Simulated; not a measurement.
# C on the S site in MgSc₂S₄: how the atoms around it move

C on the S site in MgSc₂S₄, a crystal with space group Fd3̄m: neutral, in a supercell of 56 atoms whose total spin moment was set to 2 μB. The atoms were relaxed with PBEsol.

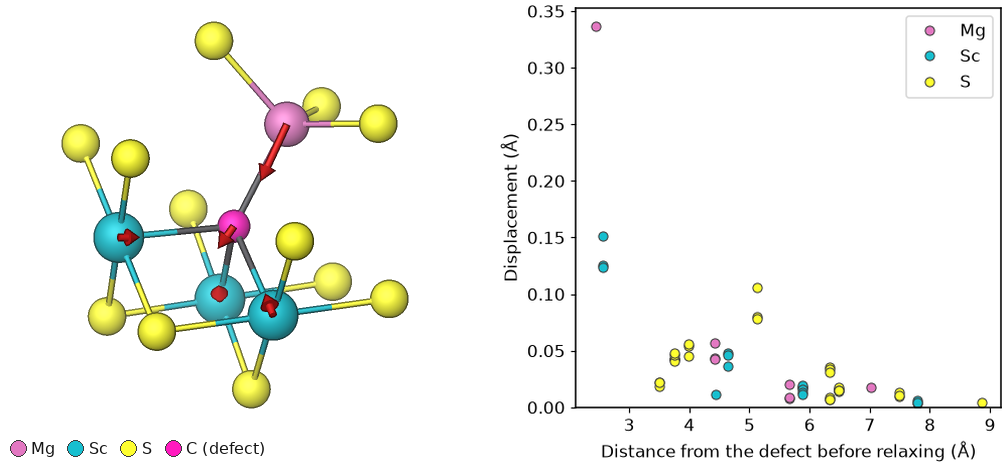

Left: the surroundings of the defect before relaxing, with arrows 4 times as long as the displacements. Right: how far each other atom moves.

The nearest neighbours of the C atom are one Mg and three Sc. Their distance from it shrinks from 2.53 to 2.33 Å on average. C itself leaves the site's centre by 0.15 Å. The largest displacement of another atom is 0.34 Å; beyond 5.3 Å, half the shortest distance between a defect and its periodic image, no atom moves by more than 0.04 Å.

Cost of the run (relaxation of atoms, PBEsol, spin-polarised, Mg8Sc16CS31, 56 atoms, k-mesh 1×1×1, cutoff 420 eV): 1.9 min of wall time on 4 threads of Intel Xeon 6975P-C (Granite Rapids), shared host.
